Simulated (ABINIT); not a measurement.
## Beyond one shot: CdTe (F-43m)

Wanted: G0W0 and self-consistent gaps of CdTe (F-43m), with the cost of the cycles.

Method: PBE and many-body steps on it, plane waves, in ABINIT 10.8.3.

**The experiments to reproduce.**

- Gap 1.32 ± 0.02 eV: direct optical gap from Tauc analysis, 2.5 h deposition; UV-vis diffuse reflectance; film (electrodeposited 2.5 h on FTO, nearly stoichiometric) (“Electrodeposition of CdTe Thin Films for Solar Energy Water Splitting”, 2020, pmc:7177234).

- Gap 1.592 eV: near-band-edge L1 bound-exciton energy extrapolated to 0 K (Varshni), slightly below the true gap; temperature-dependent photoluminescence; 0 K; bulk crystal (vertical Bridgman single crystal) (“Photoluminescence characteristics of Cd1-xMnxTe single crystals grown by the vertical Bridgman method”, 2012, pmc:3275455).

- Gap 1.48 ± 0.02 eV: direct optical gap from Tauc analysis, 1.5 h deposition; UV-vis diffuse reflectance; film (electrodeposited 1.5 h on FTO, Te-rich) (“Electrodeposition of CdTe Thin Films for Solar Energy Water Splitting”, 2020, pmc:7177234).

Most raw output is cut from this account.

### Step 1. Starting point

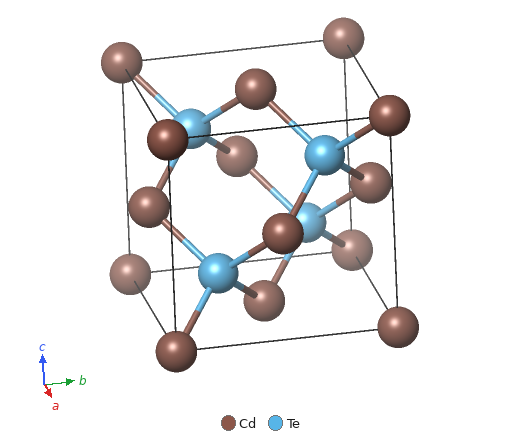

The starting structure, seen slightly off an axis (cadmium brown, tellurium blue). This picture shows the conventional cell, with its axes. Bonds to atoms that aren't drawn are left out. Some periodic images of atoms are drawn too.

Coordinates:

```cif
data_structure
_symmetry_space_group_name_H-M 'F-43m'
_symmetry_Int_Tables_number 216
_cell_length_a 6.4800
_cell_length_b 6.4800
_cell_length_c 6.4800
_cell_angle_alpha 90.000
_cell_angle_beta 90.000
_cell_angle_gamma 90.000
_cell_volume 272.10
loop_
_atom_site_label
_atom_site_type_symbol
_atom_site_symmetry_multiplicity
_atom_site_Wyckoff_symbol
_atom_site_fract_x
_atom_site_fract_y
_atom_site_fract_z
_atom_site_occupancy
Cd1 Cd 4 a 0.00000 0.00000 0.00000 1
Te1 Te 4 d 0.25000 0.25000 0.75000 1
```

The cell and positions come from the Crystallography Open Database and are kept as given unless a step says otherwise. Spin-orbit coupling is left out unless a step names it.

### Step 2. Empty states on the mesh, 4×4×4 mesh, 220 bands

This step: ABINIT 10.8.3; DFT, PBE, plane waves, norm-conserving pseudopotentials.

The sums over transitions need many empty states on a uniform mesh; this step solves for them.

The input, run.abi:

```
acell 3*1.0 Angstrom
rprim 
  0.000000000000 3.240000000000 3.240000000000
  3.240000000000 0.000000000000 3.240000000000
  3.240000000000 3.240000000000 0.000000000000
ntypat 2
znucl 48 52
natom 2
typat 1 2
xred 
  0.000000000000 0.000000000000 0.000000000000
  0.250000000000 0.250000000000 0.250000000000
pp_dirpath "pseudos"
pseudos "Cd.upf, Te.upf"
ecut 47
ngkpt 4 4 4
nshiftk 1
shiftk 0 0 0
kptopt 1
chksymbreak 0
iscf -2
irdden 1
istwfk *1
nband 220
nbdbuf 20
tolwfr 1e-09
nstep 60
prtvol 0
indata_prefix "in"
outdata_prefix "out"
tmpdata_prefix "tmp"
```

The run is started by

```console
> OMP_NUM_THREADS=1 mpirun -n 8 abinit run.abi > log
```

It took 2.8 min on 8 MPI ranks of Arm Neoverse N1, shared host; peak memory 0.92 GiB; 21 min of CPU time.

Numbers from this step:

* gap: 0.7704 eV
* k of the valence top: 0, 0, 0
* k of the conduction bottom: 0, 0, 0
* least direct gap: 0.7704 eV
* k points computed: 8
* lowest point of the top converged band, above the valence top: 100.1589 eV

On this mesh the gap is 0.770 eV.

The density comes from a self-consistent run that is not shown.

### Step 3. Screening, 4×4×4 mesh, 200 bands, screening to 163.3 eV

The RPA dielectric matrix is built and inverted for each q.

This step: RPA screening on PBE, plane waves, norm-conserving pseudopotentials.

Changes to run.abi since step 2:

```diff
@@ -20,10 +20,11 @@
 chksymbreak 0
-iscf -2
-irdden 1
 istwfk *1
-nband 220
-nbdbuf 20
-tolwfr 1e-09
-nstep 60
-prtvol 0
+occopt 1
+irdwfk 1
+optdriver 3
+nband 200
+ecuteps 6
+inclvkb 2
+awtr 1
+symchi 1
 indata_prefix "in"
```

Run time: 6 min. Hardware: 8 MPI ranks; peak memory 4.1 GiB; 45 min of CPU time.

Numbers from this step:

```yaml
eps_infinity_with_local_fields_on_this_mesh_along_the_program_s_q_direction: 25.82
the_same_without_local_fields: 27.06
plasma_frequency: 29.86 eV
plane_waves_in_the_screening_matrix: 331
```

Local fields lower ε∞ by 5 %.

### Step 4. G0W0

The self-energy is evaluated for the states that the input lists, and the levels follow from it, in one-shot runs by the linearised quasiparticle equation.

This step: G0W0 on PBE, plane waves, norm-conserving pseudopotentials.

Changes to run.abi since step 3:

```diff
@@ -23,8 +23,15 @@
 irdwfk 1
-optdriver 3
+optdriver 4
 nband 200
+gwcalctyp 0
+ecutsigx 47
+symsigma 1
+nkptgw 1
+kptgw 
+  0.0000000000 0.0000000000 0.0000000000
+bdgw 
+  20 26
 ecuteps 6
-inclvkb 2
-awtr 1
-symchi 1
+irdscr 1
+ppmodel 1
 indata_prefix "in"
```

Wall time 22 s (8 MPI ranks); peak memory 3.1 GiB; 2.7 min of CPU time.

Numbers from this step:

* G0W0 gap on the points computed: 1.542 eV
* starting gap on the mesh: 0.7704 eV
* k of the valence top: 0, 0, 0
* k of the conduction bottom: 0, 0, 0
* Z at the valence top: 0.799
* Z at the conduction bottom: 0.811
* least direct G0W0 gap on the computed points: 1.542 eV

The gap on the mesh goes from 0.77 eV to 1.54 eV, a correction of +0.77 eV.

### Step 5. evGW0, cycle 1

This step: evGW0 on PBE, plane waves, norm-conserving pseudopotentials.

Changes to run.abi since step 4:

```diff
@@ -25,10 +25,24 @@
 nband 200
-gwcalctyp 0
+gwcalctyp 10
 ecutsigx 47
 symsigma 1
-nkptgw 1
+nkptgw 8
 kptgw 
   0.0000000000 0.0000000000 0.0000000000
+  0.2500000000 0.0000000000 0.0000000000
+  0.5000000000 0.0000000000 0.0000000000
+  0.2500000000 0.2500000000 0.0000000000
+  0.5000000000 0.2500000000 0.0000000000
+  -0.2500000000 0.2500000000 0.0000000000
+  0.5000000000 0.5000000000 0.0000000000
+  -0.2500000000 0.5000000000 0.2500000000
 bdgw 
-  20 26
+  15 27
+  15 27
+  15 27
+  15 27
+  15 27
+  15 27
+  15 27
+  15 27
 ecuteps 6
```

Wall time 11 min (8 MPI ranks); peak memory 4.4 GiB.

This step gave:

```yaml
quasiparticle_gap_on_the_mesh: 1.733 eV
gap_of_the_density_functional_on_the_mesh: 0.7704 eV
k_of_the_valence_top: 0, 0, 0
k_of_the_conduction_bottom: 0, 0, 0
z_at_the_valence_top: 0.799
z_at_the_conduction_bottom: 0.811
least_direct_quasiparticle_gap_on_the_computed_points: 1.733 eV
```

Against G0W0 in ABINIT (4×4×4 mesh, 200 bands, screening to 163.3 eV, Godby-Needs plasmon pole), the gap moves by +0.191 eV. This first cycle still uses the starting levels; it takes the full correction, at all points of the mesh, and its linearised value is 1.542 eV.

### Step 6. evGW0, cycle 2

The corrected levels of the last cycle go back in.

Changes to run.abi since step 5:

```diff
@@ -50,2 +50,3 @@
 ppmodel 1
+irdqps 1
 indata_prefix "in"
```

Elapsed: 11 min, on 8 MPI ranks; peak memory 4.4 GiB.

This step gave:

```
quasiparticle gap on the mesh                         : 1.63 eV
gap of the density functional on the mesh             : 0.7704 eV
k of the valence top                                  : 0, 0, 0
k of the conduction bottom                            : 0, 0, 0
least direct quasiparticle gap on the computed points : 1.63 eV
```

Against the cycle before, the gap moves by −0.103 eV.

### Step 7. evGW0, cycle 3

run.abi is that of step 6.

The job ended after 11 min (8 MPI ranks; peak memory 4.4 GiB; 85 min of CPU time).

This step gave:

```
quasiparticle gap on the mesh                         : 1.641 eV
gap of the density functional on the mesh             : 0.7704 eV
k of the valence top                                  : 0, 0, 0
k of the conduction bottom                            : 0, 0, 0
least direct quasiparticle gap on the computed points : 1.641 eV
```

Against the cycle before, the gap moves by +0.011 eV.

### Step 8. evGW0, cycle 4

run.abi is that of step 7.

Run time: 12 min. Hardware: 8 MPI ranks; peak memory 4.4 GiB; 88 min of CPU time.

Numbers from this step:

```
quasiparticle gap on the mesh                         : 1.639 eV
gap of the density functional on the mesh             : 0.7704 eV
k of the valence top                                  : 0, 0, 0
k of the conduction bottom                            : 0, 0, 0
least direct quasiparticle gap on the computed points : 1.639 eV
```

Against the cycle before, the gap moves by −0.002 eV.

### Step 9. Screening, 4×4×4 mesh, 200 bands, screening to 163.3 eV

This step: RPA screening on PBE, plane waves, norm-conserving pseudopotentials.

The input, run.abi:

```
acell 3*1.0 Angstrom
rprim 
  0.000000000000 3.240000000000 3.240000000000
  3.240000000000 0.000000000000 3.240000000000
  3.240000000000 3.240000000000 0.000000000000
ntypat 2
znucl 48 52
natom 2
typat 1 2
xred 
  0.000000000000 0.000000000000 0.000000000000
  0.250000000000 0.250000000000 0.250000000000
pp_dirpath "pseudos"
pseudos "Cd.upf, Te.upf"
ecut 47
ngkpt 4 4 4
nshiftk 1
shiftk 0 0 0
kptopt 1
chksymbreak 0
istwfk *1
occopt 1
irdwfk 1
optdriver 3
nband 200
ecuteps 6
inclvkb 2
awtr 1
symchi 1
gwcalctyp 10
mbpt_sciss 0.952 eV
nqptdm 1
qptdm 
  0 0 0
indata_prefix "in"
outdata_prefix "out"
tmpdata_prefix "tmp"
```

Run time: 45 s. Hardware: 8 MPI ranks; peak memory 4.1 GiB; 5.5 min of CPU time.

This step gave:

* ε∞ with local fields, on this mesh, along the program's q direction: 15.21
* the same without local fields: 16.04
* plasma frequency: 29.86 eV
* plane waves in the screening matrix: 331

This screening uses the functional's bands under a rigid shift, the mean opening of the cycle before.

### Step 10. Screening, 4×4×4 mesh, 200 bands, screening to 163.3 eV

This step: RPA screening on PBE from quasiparticle energies, plane waves, norm-conserving pseudopotentials.

Changes to run.abi since step 9:

```diff
@@ -29,7 +29,13 @@
 symchi 1
+irdqps 1
 gwcalctyp 10
-mbpt_sciss 0.952 eV
-nqptdm 1
+nqptdm 7
 qptdm 
-  0 0 0
+  0.2500000000 0.0000000000 0.0000000000
+  0.5000000000 0.0000000000 0.0000000000
+  0.2500000000 0.2500000000 0.0000000000
+  0.5000000000 0.2500000000 0.0000000000
+  -0.2500000000 0.2500000000 0.0000000000
+  0.5000000000 0.5000000000 0.0000000000
+  -0.2500000000 0.5000000000 0.2500000000
 indata_prefix "in"
```

The input, mrgscr.stdin:

```
2
merged
q0_SCR
out_SCR
1
```

The run is started by

```console
> OMP_NUM_THREADS=1 mpirun -n 8 abinit run.abi > log; mrgscr < mrgscr.stdin
```

It took 5.9 min on 8 MPI ranks; peak memory 3.9 GiB; 45 min of CPU time.

This step gave:

```
plasma frequency                    : 29.86 eV
plane waves in the screening matrix : 331
```

This screening reads the quasiparticle levels of the cycle before.

### Step 11. evGW, cycle 1

This step: evGW on PBE, plane waves, norm-conserving pseudopotentials.

Changes to run.abi since step 10:

```diff
@@ -23,12 +23,10 @@
 irdwfk 1
-optdriver 3
+optdriver 4
 nband 200
-ecuteps 6
-inclvkb 2
-awtr 1
-symchi 1
-irdqps 1
 gwcalctyp 10
-nqptdm 7
-qptdm 
+ecutsigx 47
+symsigma 1
+nkptgw 8
+kptgw 
+  0.0000000000 0.0000000000 0.0000000000
   0.2500000000 0.0000000000 0.0000000000
@@ -40,2 +38,15 @@
   -0.2500000000 0.5000000000 0.2500000000
+bdgw 
+  15 27
+  15 27
+  15 27
+  15 27
+  15 27
+  15 27
+  15 27
+  15 27
+ecuteps 6
+irdscr 1
+ppmodel 1
+irdqps 1
 indata_prefix "in"
```

The run is started by

```console
> OMP_NUM_THREADS=1 mpirun -n 8 abinit run.abi > log
```

The job ended after 11 min (8 MPI ranks; peak memory 4.4 GiB).

This step gave:

```
quasiparticle gap on the mesh                         : 1.79 eV
gap of the density functional on the mesh             : 0.7704 eV
k of the valence top                                  : 0, 0, 0
k of the conduction bottom                            : 0, 0, 0
least direct quasiparticle gap on the computed points : 1.79 eV
```

Against G0W0 in ABINIT (4×4×4 mesh, 200 bands, screening to 163.3 eV, Godby-Needs plasmon pole), the gap moves by +0.248 eV.

### Step 12. Screening, 4×4×4 mesh, 200 bands, screening to 163.3 eV

This step: RPA screening on PBE, plane waves, norm-conserving pseudopotentials.

The input, run.abi:

```
acell 3*1.0 Angstrom
rprim 
  0.000000000000 3.240000000000 3.240000000000
  3.240000000000 0.000000000000 3.240000000000
  3.240000000000 3.240000000000 0.000000000000
ntypat 2
znucl 48 52
natom 2
typat 1 2
xred 
  0.000000000000 0.000000000000 0.000000000000
  0.250000000000 0.250000000000 0.250000000000
pp_dirpath "pseudos"
pseudos "Cd.upf, Te.upf"
ecut 47
ngkpt 4 4 4
nshiftk 1
shiftk 0 0 0
kptopt 1
chksymbreak 0
istwfk *1
occopt 1
irdwfk 1
optdriver 3
nband 200
ecuteps 6
inclvkb 2
awtr 1
symchi 1
gwcalctyp 10
mbpt_sciss 1.133 eV
nqptdm 1
qptdm 
  0 0 0
indata_prefix "in"
outdata_prefix "out"
tmpdata_prefix "tmp"
```

Elapsed: 53 s, on 8 MPI ranks; peak memory 4.1 GiB.

Numbers from this step:

| Property | Result |
| --- | --- |
| ε∞ with local fields, on this mesh, along the program's q direction | 14.28 |
| the same without local fields | 15.06 |
| plasma frequency | 29.86 eV |
| plane waves in the screening matrix | 331 |

This screening uses the functional's bands under a rigid shift, the mean opening of the cycle before.

### Step 13. Screening, 4×4×4 mesh, 200 bands, screening to 163.3 eV

This step: RPA screening on PBE from quasiparticle energies, plane waves, norm-conserving pseudopotentials.

Changes to run.abi since step 12:

```diff
@@ -29,7 +29,13 @@
 symchi 1
+irdqps 1
 gwcalctyp 10
-mbpt_sciss 1.133 eV
-nqptdm 1
+nqptdm 7
 qptdm 
-  0 0 0
+  0.2500000000 0.0000000000 0.0000000000
+  0.5000000000 0.0000000000 0.0000000000
+  0.2500000000 0.2500000000 0.0000000000
+  0.5000000000 0.2500000000 0.0000000000
+  -0.2500000000 0.2500000000 0.0000000000
+  0.5000000000 0.5000000000 0.0000000000
+  -0.2500000000 0.5000000000 0.2500000000
 indata_prefix "in"
```

mrgscr.stdin is that of step 10.

The run is started by

```console
> OMP_NUM_THREADS=1 mpirun -n 8 abinit run.abi > log; mrgscr < mrgscr.stdin
```

The job ended after 6.6 min (8 MPI ranks; peak memory 3.9 GiB).

This step gave:

- plasma frequency: 29.86 eV
- plane waves in the screening matrix: 331

This screening reads the quasiparticle levels of the cycle before.

### Step 14. evGW, cycle 2

This step: evGW on PBE, plane waves, norm-conserving pseudopotentials.

Changes to run.abi since step 13:

```diff
@@ -23,12 +23,10 @@
 irdwfk 1
-optdriver 3
+optdriver 4
 nband 200
-ecuteps 6
-inclvkb 2
-awtr 1
-symchi 1
-irdqps 1
 gwcalctyp 10
-nqptdm 7
-qptdm 
+ecutsigx 47
+symsigma 1
+nkptgw 8
+kptgw 
+  0.0000000000 0.0000000000 0.0000000000
   0.2500000000 0.0000000000 0.0000000000
@@ -40,2 +38,15 @@
   -0.2500000000 0.5000000000 0.2500000000
+bdgw 
+  15 27
+  15 27
+  15 27
+  15 27
+  15 27
+  15 27
+  15 27
+  15 27
+ecuteps 6
+irdscr 1
+ppmodel 1
+irdqps 1
 indata_prefix "in"
```

The run is started by

```console
> OMP_NUM_THREADS=1 mpirun -n 8 abinit run.abi > log
```

Run time: 9.7 min. Hardware: 8 MPI ranks; peak memory 4.4 GiB.

This step gave:

```
quasiparticle gap on the mesh                         : 1.804 eV
gap of the density functional on the mesh             : 0.7704 eV
k of the valence top                                  : 0, 0, 0
k of the conduction bottom                            : 0, 0, 0
least direct quasiparticle gap on the computed points : 1.804 eV
```

Against the cycle before, the gap moves by +0.014 eV.

[end of part 1 of 2]

[Paths, hosts, dates, memory and timing lines, banners, echoed tables and standing remarks are left out of the program output.]

[Logs are printed without paths, hosts, clocks, repeated set-up lines and the standing remarks that a program may print on its own settings, such as how far it seeks lower states.]

[Runs of the session that timed out or met a known fault of the program may be left out.]

[Hosts, paths, dates, database ids (printed as entryN), source tags and the programs' standing remarks are cut or masked in the printed files.]

[G0W0 gaps are taken among the corrected bands and points alone; a level outside them can change the order at an edge.]

[Where the unnamed code stands beside ABINIT at settings called matched, ABINIT's density can come from a denser mesh and the files from another edition; pairs whose starting gaps differed by over 0.03 eV were left out, so agreement reads better than it is.]
